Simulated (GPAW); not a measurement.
# Be2C (Fm-3m): G0W0 with GPAW, start to end

Aim: the G0W0 gap of Be2C (Fm-3m) on PBE, step by step.

Program: GPAW 26.7.0. Level of theory: PBE and many-body steps on it, plane waves. Results are calculated unless marked as measured.

The database entry behind the starting cell differs from later determinations by our own check (0.1 to 0.3 % short, probably kX units), so it need not match the best structure at ambient conditions.

## Step 1: The starting structure

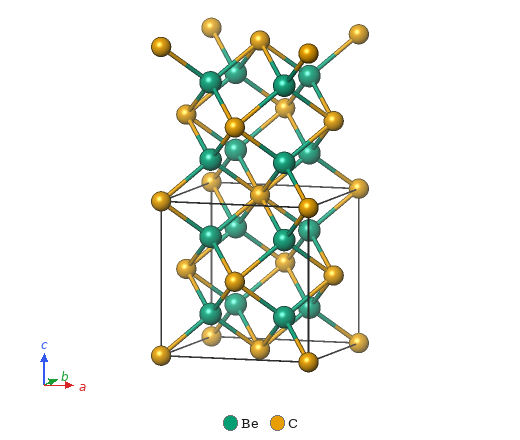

Start, viewed slightly off an axis; beryllium teal, carbon orange. 1×1×2 cells are drawn. This picture shows the conventional cell, with its axes. Some periodic images of atoms are drawn too.

The cell and positions come from the Crystallography Open Database and are kept as given unless a step says otherwise.

## Step 2: Ground state

This step: GPAW 26.7.0; DFT, PBE, plane waves, PAW.

The ground-state density comes first.

The input, run.py:

```python
import json
import numpy as np
from gpaw.mpi import world
from ase import Atoms
from gpaw import GPAW, PW, FermiDirac

atoms = Atoms(['Be', 'Be', 'C'],
    cell=[[0.0000000000, 2.1650000000, 2.1650000000],
      [2.1650000000, 0.0000000000, 2.1650000000],
      [2.1650000000, 2.1650000000, 0.0000000000]],
    scaled_positions=[[0.2500000000, 0.2500000000, 0.2500000000],
      [0.7500000000, 0.7500000000, 0.7500000000],
      [0.0000000000, 0.0000000000, 0.0000000000]],
    pbc=(True, True, True))
calc = GPAW(mode=PW(600),
    xc='PBE',
    kpts={'size': (10, 10, 10), 'gamma': True},
    occupations=FermiDirac(0.001),
    nbands=-7,
    convergence={'density': 1e-6, 'bands': -3},
    maxiter=100,
    txt='gs.txt')
atoms.calc = calc
res = {'energy': atoms.get_potential_energy()}
kpts = calc.get_ibz_k_points()
res['kpts'] = kpts
res['eigenvalues'] = [calc.get_eigenvalues(kpt=k) for k in range(len(kpts))]
res['n_electrons'] = calc.get_number_of_electrons()
calc.write('gs.gpw')

if world.rank == 0:
    with open('result.json', 'w') as f:
        json.dump(res, f, default=lambda x: x.tolist())
```

The run is started by

```
$ mpirun -n 4 gpaw python run.py
```

Log:

```text
__  _  _
 | _ |_)|_||  |
 |__||  | ||/\| - 26.7.0

Input parameters:
  mode=PW(ecut=600.0),
  convergence={'density': 1e-06, 'bands': -3},
  kpts=MonkhorstPack(size=(10, 10, 10), gamma=True),
  maxiter=100,
  nbands=-7,
  occupations=Occupations(name='fermi-dirac', width=0.001, fixmagmom=False),
  xc=XC(name='PBE')
  [... matrices ...]
Diagonalizing LCAO Hamiltonian
Converting LCAO to pw mode

                 Be

          Be

       C

Atoms  # Å, Bohr magnetons
|   | symbol |        x |        y |        z |    initial magnetic moments |
| 0 |     Be | 1.082500 | 1.082500 | 1.082500 | ( 0.0000,  0.0000,  0.0000) |
| 1 |     Be | 3.247500 | 3.247500 | 3.247500 | ( 0.0000,  0.0000,  0.0000) |
| 2 |      C | 0.000000 | 0.000000 | 0.000000 | ( 0.0000,  0.0000,  0.0000) |

Unit cell  # Å
| periodic |        x |        y |        z |  lengths |    angles |
|      yes | 0.000000 | 2.165000 | 2.165000 | 3.061772 | 60.000000 |
|      yes | 2.165000 | 0.000000 | 2.165000 | 3.061772 | 60.000000 |
|      yes | 2.165000 | 2.165000 | 0.000000 | 3.061772 | 60.000000 |

Number of symmetries: 48
Symmetry operations  # r_c * U_cc + t_c -> r_c
|    | kind |            matrix            |
|  0 |  σ   |  1, 0, 0,  1, 0,-1,  1,-1, 0 |
|  1 |  C2  |  1, 0, 0,  1,-1, 0,  1, 0,-1 |
|  2 |  E   |  1, 0, 0,  0, 1, 0,  0, 0, 1 |
|  3 |  σ   |  1, 0, 0,  0, 0, 1,  0, 1, 0 |
|  4 |  C4  |  1, 0,-1,  1, 0, 0,  1,-1, 0 |
|  5 |  S6  |  1, 0,-1,  1,-1, 0,  1, 0, 0 |
|  6 |  σ   |  1, 0,-1,  0, 1,-1,  0, 0,-1 |
|  7 |  C3  |  1, 0,-1,  0, 0,-1,  0, 1,-1 |
|  8 |  S6  |  1,-1, 0,  1, 0, 0,  1, 0,-1 |
|  9 |  C4  |  1,-1, 0,  1, 0,-1,  1, 0, 0 |
| 10 |  C3  |  1,-1, 0,  0,-1, 1,  0,-1, 0 |
| 11 |  σ   |  1,-1, 0,  0,-1, 0,  0,-1, 1 |
| 12 |  σ   |  0, 1, 0,  1, 0, 0,  0, 0, 1 |
| 13 |  C4  |  0, 1, 0,  0, 1,-1, -1, 1, 0 |
| 14 |  C3  |  0, 1, 0,  0, 0, 1,  1, 0, 0 |
| 15 |  S6  |  0, 1, 0, -1, 1, 0,  0, 1,-1 |
| 16 |  C2  |  0, 1,-1,  1, 0,-1,  0, 0,-1 |
| 17 |  σ   |  0, 1,-1,  0, 1, 0, -1, 1, 0 |
| 18 |  S4  |  0, 1,-1,  0, 0,-1,  1, 0,-1 |
| 19 |  C4  |  0, 1,-1, -1, 1, 0,  0, 1, 0 |
| 20 |  C3  |  0, 0, 1,  1, 0, 0,  0, 1, 0 |
| 21 |  σ   |  0, 0, 1,  0, 1, 0,  1, 0, 0 |
| 22 |  S6  |  0, 0, 1,  0,-1, 1, -1, 0, 1 |
| 23 |  C4  |  0, 0, 1, -1, 0, 1,  0,-1, 1 |
| 24 |  S4  |  0, 0,-1,  1, 0,-1,  0, 1,-1 |
| 25 |  C3  |  0, 0,-1,  0, 1,-1,  1, 0,-1 |
| 26 |  C2  |  0, 0,-1,  0,-1, 0, -1, 0, 0 |
| 27 |  S6  |  0, 0,-1, -1, 0, 0,  0,-1, 0 |
| 28 |  S4  |  0,-1, 1,  1,-1, 0,  0,-1, 0 |
| 29 |  C4  |  0,-1, 1,  0, 0, 1, -1, 0, 1 |
| 30 |  C2  |  0,-1, 1,  0,-1, 0,  1,-1, 0 |
| 31 |  σ   |  0,-1, 1, -1, 0, 1,  0, 0, 1 |
| 32 |  C3  |  0,-1, 0,  1,-1, 0,  0,-1, 1 |
| 33 |  S6  |  0,-1, 0,  0, 0,-1, -1, 0, 0 |
| 34 |  S4  |  0,-1, 0,  0,-1, 1,  1,-1, 0 |
| 35 |  C2  |  0,-1, 0, -1, 0, 0,  0, 0,-1 |
| 36 |  C2  | -1, 1, 0,  0, 1, 0,  0, 1,-1 |
| 37 |  S6  | -1, 1, 0,  0, 1,-1,  0, 1, 0 |
| 38 |  S4  | -1, 1, 0, -1, 0, 1, -1, 0, 0 |
| 39 |  C3  | -1, 1, 0, -1, 0, 0, -1, 0, 1 |
| 40 |  S6  | -1, 0, 1,  0, 0, 1,  0,-1, 1 |
| 41 |  C2  | -1, 0, 1,  0,-1, 1,  0, 0, 1 |
| 42 |  C3  | -1, 0, 1, -1, 1, 0, -1, 0, 0 |
| 43 |  S4  | -1, 0, 1, -1, 0, 0, -1, 1, 0 |
| 44 |  C2  | -1, 0, 0,  0, 0,-1,  0,-1, 0 |
| 45 |  i   | -1, 0, 0,  0,-1, 0,  0, 0,-1 |
| 46 |  σ   | -1, 0, 0, -1, 1, 0, -1, 0, 1 |
| 47 |  C2  | -1, 0, 0, -1, 0, 1, -1, 1, 0 |

BZ-sampling:
  Number of BZ points: 1000
  Number of IBZ points: 47

  Monkhorst-Pack size: [10, 10, 10]
  Monkhorst-Pack shift: [0.05, 0.05, 0.05]

K-points  # in reciprocal-cell coordinates
|     |                                coordinates |     weight |
|   0 | (  0.00000000,   0.00000000,   0.00000000) | 0.00100000 |
|   1 | (  0.10000000,   0.10000000,   0.00000000) | 0.00600000 |
|   2 | (  0.10000000,   0.10000000,   0.10000000) | 0.00800000 |
|   3 | (  0.20000000,   0.10000000,   0.10000000) | 0.01200000 |
|   4 | (  0.20000000,   0.20000000,   0.00000000) | 0.00600000 |
|   5 | (  0.20000000,   0.20000000,   0.10000000) | 0.02400000 |
|   6 | (  0.20000000,   0.20000000,   0.20000000) | 0.00800000 |
|   7 | (  0.30000000,   0.20000000,   0.10000000) | 0.02400000 |
|   8 | (  0.30000000,   0.20000000,   0.20000000) | 0.02400000 |
|   9 | (  0.30000000,   0.30000000,   0.00000000) | 0.00600000 |
| ... |                                            |            |
|  46 | (  0.50000000,   0.50000000,   0.50000000) | 0.00400000 |

Plane wave coefficients: 700
Cutoff: 600.0 eV

Spin-components: 1 (collinear spins)
Bands:           11
Projectors:      11
Spin-degeneracy: 2
Datatype:        complex128

  Storage: CPU
  Wave functions: 5_335_440 bytes (1_333_860 per core)
  Projectors: 9_700_800 bytes (2_425_200 per core)
  [... matrices ...]
Parallelization:
  kpt:    4
  domain: 1
  band:   1

Density:
  Valence electrons: 8.0
  Components: 1
  Grid points: [18 18 18]
  Charge: 0.0  # |e|

Potential:
  Grid points: [18 18 18]

species:
  Be:
    name:    Beryllium
    Z:       4.0
    valence: 2
    core:    2
    charge:  0.0  # [|e|]
    compensation charges:
      type: gauss
      rc: 0.25  # [Å]
      lmax: 2
    cutoffs:
      filter: 1.42  # [Å]
      core: 1.77  # [Å]
    projectors
    | kind |    occ | energy [eV] | rcut [Å] |
    |   2s |  2.000 |      -5.610 |    0.794 |
    |   2p |  0.000 |      -2.018 |    0.794 |
    |    s |        |      21.602 |    0.794 |

    Using partial waves for Be as LCAO basis

  C:
    name:    Carbon
    Z:       6.0
    valence: 4
    core:    2
    charge:  0.0  # [|e|]
    compensation charges:
      type: gauss
      rc: 0.20  # [Å]
      lmax: 2
    cutoffs:
      filter: 1.14  # [Å]
      core: 1.14  # [Å]
    projectors
    | kind |    occ | energy [eV] | rcut [Å] |
    |   2s |  2.000 |     -13.751 |    0.635 |
    |   2p |  2.000 |      -5.284 |    0.635 |
    |    s |        |      13.461 |    0.635 |
    |    p |        |      21.927 |    0.635 |
    |    d |        |       0.000 |    0.635 |

    Using partial waves for C as LCAO basis

Reference energy: -1823.998063  # eV

eigensolver:
  PPCG
  Converge bands: -3
  niter=2

density mixing:
  MSR1-Mixer
  Pratt-step length: 0.05
  Maximum mixing coefficient: 0.75
  Old densities: 10
  SVD Regularization: 0.005
  Good broyden scale: 1.0
  Trust region scale: 1.0
  Backstep threshold: 4.0
  History deletion threshold: 6.0
  Fourier metric: weight=20.0, sigma=0.015

occupation numbers:
  Fermi-Dirac:
    width: 0.0010  # eV

poisson solver:
  ecut: 4800.0  # eV

xc functional:
  name: PBE with 2 nearest neighbor stencil

Initialization done in: 2.875 s

convergence criteria:
- Maximum integral of absolute [dens]ity change: 1e-06 electrons / valence electron
- Maximum [total energy] change in last 3 cyles: 0.0005 eV / valence electron
- Maximum integral of absolute [eigenst]ate change: 4e-08 eV^2 / valence electron
maximum number of iterations: 100

SCF iterations
|iter     |     time |      energy | eigst |  dens |
|iter:   1|  |  -18.117201 | +0.81 |       |
|iter:   2|  |  -17.916442 | -1.38 | -0.70 |
|iter:   3|  |  -17.244498 | -0.91 | -0.74 |
|iter:   4|  |  -17.249158 | -2.80 | -1.39 |
|iter:   5|  |  -17.251683 | -3.41 | -1.76 |
|iter:   6|  |  -17.251704c| -5.59 | -2.99 |
|iter:   7|  |  -17.251706c| -6.66 | -3.44 |
|iter:   8|  |  -17.251706c| -7.55c| -4.90 |
|iter:   9|  |  -17.251706c| -8.36c| -5.37 |
|iter:  10|  |  -17.251706c| -8.95c| -6.48c|

Converged in 10 steps
SCF loop duration: 2.091 s (0.209 s/step)
Energy contributions relative to reference atoms: (reference = -1823.998063)
  [... matrices ...]
Energy contributions:
  Kinetic:          15.874238
  Coulomb:         -11.452674
  Zero:             -0.102353
  External:          0.000000
  Xc:              -21.570918
  Entropy:          -0.000000
  Spinorbit:         0.000000
  ----------------------------
  Free energy:     -17.251706
  Extrapolated:    -17.251706

dipole moment: (-8.563370, -8.563370, -8.563370)  # |e|*Ang

Fermi level: 9.404
Eigenvalues  # (at kpt = [0.000, 0.000, 0.000])
| band index |      eig [eV] | occ [0-2] |
|          0 |        -6.303 |     2.000 |
|          1 |         8.762 |     2.000 |
|          2 |         8.762 |     2.000 |
|          3 |         8.762 |     2.000 |
|          4 |        12.871 |     0.000 |
|          5 |        12.871 |     0.000 |
|          6 |        12.871 |     0.000 |
|          7 |        15.478 |     0.000 |
|          8 |        21.953 |     0.000 |
|          9 |        21.953 |     0.000 |
|         10 |        21.953 |     0.000 |

Gap: 1.161 eV
Transition (v -> c):
  (s=0, k=0, n=3, [0.00, 0.00, 0.00]) -> (s=0, k=41, n=4, [0.50, 0.50, 0.00])
Direct/indirect transitions are different
Direct gap: 4.109 eV
Transition at: (s=0, k=0, n=3, [0.00, 0.00, 0.00])
# Writing to gs.gpw (mode='')
  [... matrices ...]
```

The job ended after 7.7 s (4 MPI ranks of AMD EPYC 7R43, shared host; peak memory 0.63 GiB).

This step gave:

| Item | Value |
| --- | --- |
| total energy | -17.25 eV |
| gap | 1.161 eV |
| k of the valence top | 0, 0, 0 |
| k of the conduction bottom | 0.5, 0.5, 0 |
| least direct gap | 4.109 eV |

The gap is indirect, with the least direct gap 2.95 eV higher.

## Step 3: Bands along the symmetry lines

The cheap functional maps the bands first; the places of the edges decide which points the dearer methods must see.

The input, run.py:

```python
import json
import numpy as np
from gpaw.mpi import world
from gpaw import GPAW

path = [[0.000000, 0.000000, 0.000000],
    [0.062500, 0.000000, 0.062500],
    [0.125000, 0.000000, 0.125000],
    [0.187500, 0.000000, 0.187500],
    [0.250000, 0.000000, 0.250000],
    [0.312500, 0.000000, 0.312500],
    [0.375000, 0.000000, 0.375000],
    [0.437500, 0.000000, 0.437500],
    [0.500000, 0.000000, 0.500000],
    [0.515625, 0.031250, 0.515625],
    [0.531250, 0.062500, 0.531250],
    [0.546875, 0.093750, 0.546875],
    [0.562500, 0.125000, 0.562500],
    [0.578125, 0.156250, 0.578125],
    [0.593750, 0.187500, 0.593750],
    [0.609375, 0.218750, 0.609375],
    [0.625000, 0.250000, 0.625000],
    [0.375000, 0.375000, 0.750000],
    [0.328125, 0.328125, 0.656250],
    [0.281250, 0.281250, 0.562500],
    [0.234375, 0.234375, 0.468750],
    [0.187500, 0.187500, 0.375000],
    [0.140625, 0.140625, 0.281250],
    [0.093750, 0.093750, 0.187500],
    [0.046875, 0.046875, 0.093750],
    [0.000000, 0.000000, 0.000000],
    [0.062500, 0.062500, 0.062500],
    [0.125000, 0.125000, 0.125000],
    [0.187500, 0.187500, 0.187500],
    [0.250000, 0.250000, 0.250000],
    [0.312500, 0.312500, 0.312500],
    [0.375000, 0.375000, 0.375000],
    [0.437500, 0.437500, 0.437500],
    [0.500000, 0.500000, 0.500000],
    [0.500000, 0.468750, 0.531250],
    [0.500000, 0.437500, 0.562500],
    [0.500000, 0.406250, 0.593750],
    [0.500000, 0.375000, 0.625000],
    [0.500000, 0.343750, 0.656250],
    [0.500000, 0.312500, 0.687500],
    [0.500000, 0.281250, 0.718750],
    [0.500000, 0.250000, 0.750000],
    [0.500000, 0.218750, 0.718750],
    [0.500000, 0.187500, 0.687500],
    [0.500000, 0.156250, 0.656250],
    [0.500000, 0.125000, 0.625000],
    [0.500000, 0.093750, 0.593750],
    [0.500000, 0.062500, 0.562500],
    [0.500000, 0.031250, 0.531250],
    [0.500000, 0.000000, 0.500000]]
calc = GPAW('gs.gpw').fixed_density(kpts=path,
    symmetry='off',
    nbands=14,
    convergence={'bands': 10},
    txt='bands.txt')
res = {}
kpts = calc.get_ibz_k_points()
res['kpts'] = kpts
res['eigenvalues'] = [calc.get_eigenvalues(kpt=k) for k in range(len(kpts))]
res['n_electrons'] = calc.get_number_of_electrons()

if world.rank == 0:
    with open('result.json', 'w') as f:
        json.dump(res, f, default=lambda x: x.tolist())
```

The run is started by

```
$ mpirun -n 4 gpaw python run.py
```

Log:

```text
Diagonalizing LCAO Hamiltonian
Converting LCAO to pw mode
convergence criteria:
- Maximum integral of absolute [eigenst]ate change: 4e-08 eV^2 / valence electron
maximum number of iterations: 100

SCF iterations
|iter     |     time |      energy | eigst |  dens |
|iter:   1|  |             | +1.09 |       |
|iter:   2|  |             | -1.14 |       |
|iter:   3|  |             | -2.82 |       |
|iter:   4|  |             | -4.19 |       |
|iter:   5|  |             | -5.64 |       |
|iter:   6|  |             | -6.82 |       |
|iter:   7|  |             | -7.81c|       |
SCF steps: 7
  __  _  _
 | _ |_)|_||  |
 |__||  | ||/\| - 26.7.0

Input parameters:
  mode=PW(ecut=600.0),
  convergence={'bands': 10},
  gpts=array([18, 18, 18]),
  kpts=KPoints(kpts=array([[0.      , 0.      , 0.      ],
         [0.0625  , 0.      , 0.0625  ],
         [0.125   , 0.      , 0.125   ],
         [0.1875  , 0.      , 0.1875  ],
[...]
[0.515625, 0.03125 , 0.515625],
[...]
[0.546875, 0.09375 , 0.546875],
[...]
[0.578125, 0.15625 , 0.578125],
[...]
[0.609375, 0.21875 , 0.609375],
[...]
[0.328125, 0.328125, 0.65625 ],
[...]
[0.234375, 0.234375, 0.46875 ],
[...]
[0.140625, 0.140625, 0.28125 ],
[...]
[0.046875, 0.046875, 0.09375 ],
[...]
[0.5     , 0.0625  , 0.5625  ],
         [0.5     , 0.03125 , 0.53125 ],
         [0.5     , 0.      , 0.5     ]])),
  maxiter=100,
  nbands=14,
  occupations=Occupations(name='fermi-dirac', width=0.001, fixmagmom=False),
  parallel={},
  symmetry=Symmetry(point_group=False, time_reversal=False),
  xc=XC(name='PBE')
```

Wall time 7.3 s (4 MPI ranks); peak memory 0.64 GiB; 27 s of CPU time.

Numbers from this step:

- gap: 1.161 eV
- k of the valence top: 0, 0, 0
- k of the conduction bottom: 0.5, 0, 0.5
- least direct gap: 4.109 eV

The gap is 1.161 eV, as in the run before at this level.

Electronic bands along the path, in eV, zero at the top of the highest filled band; v1 is the highest filled band, c1 the lowest empty one:

```csv
point,v4,v3,v2,v1,c1,c2,c3,c4
Γ,-15.07,0.00,0.00,0.00,4.11,4.11,4.11,6.72
X,-11.44,-6.79,-4.75,-4.75,1.16,5.74,13.26,13.26
U,-11.28,-6.87,-6.31,-4.00,3.30,8.31,11.55,11.59
jump to K,-11.28,-6.87,-6.31,-4.00,3.30,8.31,11.55,11.59
Γ,-15.07,0.00,0.00,0.00,4.11,4.11,4.11,6.72
L,-12.19,-8.74,-1.84,-1.84,5.00,5.00,7.00,9.81
W,-11.11,-6.28,-5.92,-5.92,5.73,8.13,9.55,9.55
X,-11.44,-6.79,-4.75,-4.75,1.16,5.74,13.26,13.26
```

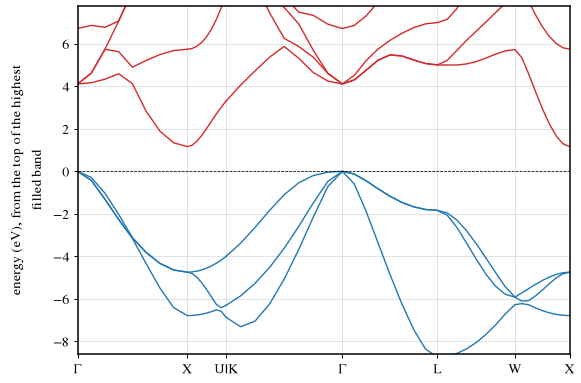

Electronic bands along the path; lines of filled and empty bands in two colours.

## Step 4: Empty states on the mesh, 6×6×6 mesh, 74 bands

The sums over transitions need many empty states on a uniform mesh; this step solves for them.

The input, run.py:

```python
import json
import numpy as np
from gpaw.mpi import world
from gpaw import GPAW

calc = GPAW('gs.gpw').fixed_density(kpts={'size': (6, 6, 6), 'gamma': True},
    parallel={'domain': 1, 'band': 1},
    txt='nscf.txt')
calc.diagonalize_full_hamiltonian(nbands=74)
calc.write('full.gpw', mode='all')
res = {}
kpts = calc.get_ibz_k_points()
res['kpts'] = kpts
res['eigenvalues'] = [calc.get_eigenvalues(kpt=k) for k in range(len(kpts))]
res['n_electrons'] = calc.get_number_of_electrons()

if world.rank == 0:
    with open('result.json', 'w') as f:
        json.dump(res, f, default=lambda x: x.tolist())
```

The run is started by

```
$ mpirun -n 4 gpaw python run.py
```

Log:

```text
Diagonalizing LCAO Hamiltonian
Converting LCAO to pw mode
convergence criteria:
- Maximum integral of absolute [eigenst]ate change: 4e-08 eV^2 / valence electron
maximum number of iterations: 100

SCF iterations
|iter     |     time |      energy | eigst |  dens |
|iter:   1|  |             | +0.88 |       |
|iter:   2|  |             | -1.47 |       |
|iter:   3|  |             | -3.39 |       |
|iter:   4|  |             | -4.82 |       |
|iter:   5|  |             | -6.63 |       |
|iter:   6|  |             | -7.55c|       |
SCF steps: 6
  __  _  _
 | _ |_)|_||  |
 |__||  | ||/\| - 26.7.0

Input parameters:
  mode=PW(ecut=600.0),
  convergence={'density': 1e-06, 'bands': -3},
  gpts=array([18, 18, 18]),
  kpts=MonkhorstPack(size=(6, 6, 6), gamma=True),
  maxiter=100,
  nbands=11,
  occupations=Occupations(name='fermi-dirac', width=0.001, fixmagmom=False),
  parallel={'domain': 1, 'band': 1},
  xc=XC(name='PBE')
Matrix size: 681x681
# Writing to full.gpw (mode='all')
  [... matrices ...]

timing:  # [seconds]
  Total: 1.564  # ━━━━━━━━━━━━━━━━━━━━━━━━━━━━━━━━━━━━━━━━━━━━━━━━━━━━━━━━━━━
```

Wall time 8.2 s (4 MPI ranks); peak memory 0.63 GiB.

Numbers from this step:

| Property | Result |
| --- | --- |
| gap | 1.161 eV |
| k of the valence top | 0, 0, 0 |
| k of the conduction bottom | 0.5, 0.5, 0 |
| least direct gap | 4.109 eV |
| k points computed | 16 |
| lowest point of the top converged band, above the valence top | 113.6616 eV |

On this mesh the gap is 1.161 eV.

[end of part 1 of 2]

[Paths, hosts, dates, memory and timing lines, banners, echoed tables and standing remarks are left out of the program output.]

[Logs are printed without paths, hosts, clocks, repeated set-up lines and the standing remarks that a program may print on its own settings, such as how far it seeks lower states.]

[Runs of the session that timed out or met a known fault of the program may be left out.]

[Hosts, paths, dates, database ids (printed as entryN), source tags and the programs' standing remarks are cut or masked in the printed files.]
